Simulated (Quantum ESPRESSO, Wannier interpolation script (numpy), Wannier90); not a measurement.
# Os: Hall response under strain, part 2 of 2

How sensitive is the Hall response of Os to the lattice?

Quantum ESPRESSO and Wannier90; PBE, plane waves, spinors with spin–orbit coupling; Wannier interpolation.

So far. Step 6 (Sums over the zone): On the meshes from coarse to fine the spin Hall component z:xy at 300 K reads -62, -55 and -63 (hbar/e) S/cm. The last step changes it by about 13 %, so the sum is not converged. Step 7 (The state with spin–orbit coupling, Quantum ESPRESSO): The run, held to time reversal, converged; its Fermi energy lies at 28.50 eV on this program's zero.

## (9) Interpolation on dense meshes

Level of this step: Wannier interpolation of PBE plane-wave DFT on spinors with spin-orbit coupling, PseudoDojo norm-conserving fully relativistic potentials; rigid bands, intrinsic parts (Wannier interpolation script (numpy)).

The same sums are made on Wannier90's model.

berry.in reads:

```
seed = w
model = wannier90
reduce_mesh = true
fermi_energy = 28.49794
temperature = 300
threads = 4
electrons = 16
meshes = 30 30 15  60 60 30  96 96 48
outer_window = 16.58 73.56
frozen_window = 16.58 31.5
l_leaves_out = 2 5  # p shells of the metals
broadening = 0.05
```

Run with:

```console
> python berry.py berry.in
```

Output:

```text
Wannier interpolation of Berry-phase quantities

 bands 74, functions 36, k-points 108 (6 6 3), neighbours 8
 states in the outer window: 66 to 72; frozen: 18 to 24
 subspace: Omega_I = 30.4415 A^2 [...]; least singular value of the projections 5.40e-02; [...]; share on the trial orbitals 0.9850
 total spread 52.2072 A^2
   n      centre (A)                     spread (A^2)
   1    0.0000    1.5463    1.0579     2.0009
   2    0.0000    1.5463    1.0579     2.0009
   3    0.0000    1.5463    1.0579     2.2187
   4    0.0000    1.5463    1.0579     2.2187
   5    0.0000    1.5827    1.0579     2.1690
   6    0.0000    1.5827    1.0579     2.1690
[...]
sums are averaged over 48 operations of the point group (24 with time reversal)
 Fermi level of the model for 16 electrons at 300 K: 28.3499 eV (-148 meV from the typed one)
 model ready after 7 s

 anomalous Hall conductivity at the Fermi level (S/cm)
   mesh            T = 0: yz          zx          xy    |  T: yz          zx          xy       seconds   points summed
   30   30   15          0.0         0.0         0.0  |         0.0         0.0         0.0      11.0     13500
   60   60   30          0.0         0.0         0.0  |         0.0         0.0         0.0       7.3      9072
   96   96   48          0.0         0.0         0.0  |         0.0         0.0         0.0      23.0     29160
 mesh 30 30 15: spin Hall z:xy x:yz y:zx     -72.9    -238.3    -119.2; orbital    4074.0    4750.8    4280.8; Nernst   0.000   0.000   0.000
 mesh 60 60 30: spin Hall z:xy x:yz y:zx     -66.7    -227.9    -112.4; orbital    4055.9    4739.1    4261.3; Nernst   0.000   0.000   0.000
 mesh 96 96 48: spin Hall z:xy x:yz y:zx     -74.6    -230.7    -130.8; orbital    4052.2    4741.8    4267.6; Nernst   0.000   0.000   0.000
 largest part removed by the averaging on the shifted mesh 30 30 15 (noise of model and mesh): ahc 0, shc 8, ohc 27

 at the Fermi level, T = 300 K: states below 16.001, density of states 1.119 /eV a cell
[...]
plasma energies xx yy zz (eV):    8.215    8.215    9.616
[...]
spin Hall conductivity ((hbar/e) S/cm); rows current, columns field
   x         0.0        0.0        0.0
             0.0        0.0     -230.7
             0.0      130.8        0.0
   y         0.0        0.0      230.7
             0.0        0.0        0.0
          -130.8        0.0        0.0
   z         0.0      -74.6        0.0
            74.6        0.0        0.0
             0.0        0.0        0.0
 orbital (atom-centred) Hall conductivity ((hbar/e) S/cm); rows current, columns field
   x         0.0        0.0        0.0
             0.0        0.0     4741.8
             0.0    -4267.6        0.0
   y         0.0        0.0    -4741.8
             0.0        0.0        0.0
          4267.6        0.0        0.0
   z         0.0     4052.2        0.0
         -4052.2        0.0        0.0
             0.0        0.0        0.0
[...]
done after 49 s
```

Wall time 49 s (4 threads of Arm Neoverse V1, shared host); peak memory 0.49 GiB; 3.1 min of CPU time.

Counting electrons on the dense mesh moves the Fermi energy by -148 meV from the typed one; the mesh and smearing of the self-consistent run and the miss of the model all enter. All sums of the script use the moved value.

The model follows the run's bands within 1.5 eV of the Fermi energy to 32 meV r.m.s. and 290 meV at worst, inside the 50 and 400 meV that were set as limits.

On the meshes from coarse to fine the spin Hall component z:xy at 300 K reads -73, -67 and -75 (hbar/e) S/cm. The last step changes it by about 11 %, so the sum is not converged.

## (10) The other members

The remaining members follow the same steps, on meshes that follow the cell. Their meshes and the values on the three meshes of the zone sum are listed; a run whose values don't stand shows the reason.

| run | SCF mesh | Wannier mesh | finest sum | spin Hall value on the three meshes |
| --- | --- | --- | --- | --- |
| volume strain -0.030 | 9×9×5 | 6×6×3 | 90×90×45 | -67, -60, -69 |
| volume strain +0.030 | 9×9×5 | 6×6×3 | 90×90×45 | -57, -49, -57 |
| volume strain +0.060 | 9×9×5 | 6×6×3 | 90×90×45 | -52, -44, -51 |

## (11) The runs together

| run | spin Hall conductivity ((hbar/e) S/cm) | miss along the path near the Fermi energy, r.m.s. (eV) |
| --- | --- | --- |
| unstrained | -63 | 0.0224 |
| volume strain -0.060 | -75 | 0.0317 |
| volume strain -0.030 | -69 | 0.0289 |
| volume strain +0.030 | -57 | 0.0207 |
| volume strain +0.060 | -51 | 0.0189 |

The runs together, line y:zx. Table of spin Hall conductivity, y:zx by shift of the Fermi energy, zero at the neutral filling; values in (hbar/e) S/cm:

| shift of the Fermi energy (eV) | unstrained | volume strain -0.060 | volume strain -0.030 | volume strain +0.030 | volume strain +0.060 |
| --- | --- | --- | --- | --- | --- |
| -1.50 | -347 | -288 | -314 | -362 | -388 |
| -1.25 | -224 | -164 | -209 | -255 | -282 |
| -1.00 | 52 | 51.5 | 49.4 | 26.8 | -16 |
| -0.75 | -140 | -166 | -157 | -121 | -98.1 |
| -0.50 | -161 | -176 | -174 | -154 | -152 |
| -0.25 | -141 | -156 | -154 | -134 | -129 |
| 0.00 | -117 | -131 | -127 | -108 | -99.5 |
| 0.25 | -76.9 | -108 | -97.6 | -56.4 | -37 |
| 0.50 | 145 | 48.6 | 94.2 | 195 | 239 |
| 0.75 | 333 | 269 | 301 | 367 | 420 |
| 1.00 | 607 | 454 | 561 | 607 | 605 |
| 1.25 | 517 | 498 | 483 | 600 | 685 |
| 1.50 | 699 | 531 | 623 | 786 | 896 |

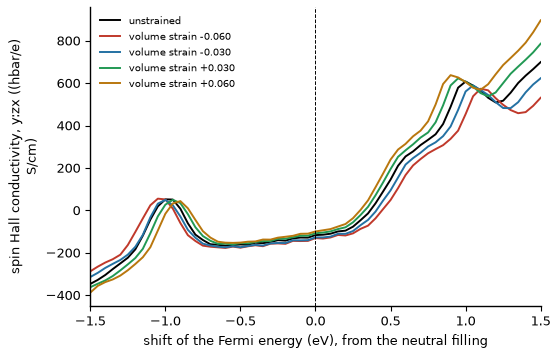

Spin Hall conductivity, y:zx, plotted against shift of the Fermi energy.

The three components z:xy, x:yz and y:zx, in (ħ/e) S/cm:

| run | z:xy | x:yz | y:zx |
| --- | --- | --- | --- |
| unstrained | -63 | -220 | -117 |
| volume strain -0.060 | -75 | -231 | -131 |
| volume strain -0.030 | -69 | -228 | -127 |
| volume strain +0.030 | -57 | -214 | -108 |
| volume strain +0.060 | -51 | -207 | -100 |

## (12) Outcome

```json
{
 "spin Hall conductivity z:xy, unstrained": "-63 (hbar/e) S/cm",
 "spin Hall conductivity z:xy, volume strain -0.060": "-75 (hbar/e) S/cm",
 "spin Hall conductivity z:xy, volume strain -0.030": "-69 (hbar/e) S/cm",
 "spin Hall conductivity z:xy, volume strain +0.030": "-57 (hbar/e) S/cm",
 "spin Hall conductivity z:xy, volume strain +0.060": "-51 (hbar/e) S/cm"
}
```

The component that moves most, y:zx, spans -131 to -100 (ħ/e) S/cm over the 5 runs whose values stand, and z:xy spans -75 to -51. Atoms moved with the cell and were not relaxed. Only the intrinsic part is computed; wherever there are carriers, scattering adds side-jump and skew parts of either sign.

[Logs and program files are shortened in this print: banners, set-up blocks, solver, clock and traceback lines can be left out without a mark of their own.]

[Logs are printed without paths, hosts, clocks, repeated set-up lines and the standing remarks that a program may print on its own settings, such as how far it seeks lower states.]

[Hosts, paths, dates, database ids (printed as entryN), source tags and the programs' standing remarks are cut or masked in the printed files.]

[Where a cell is said to come from a database of computed structures, the database is the Materials Project.]

[Lattice constants of own cells that a recipe calls measured were typed without a cited source.]

[This study's Quantum ESPRESSO runs used version 7.5.]
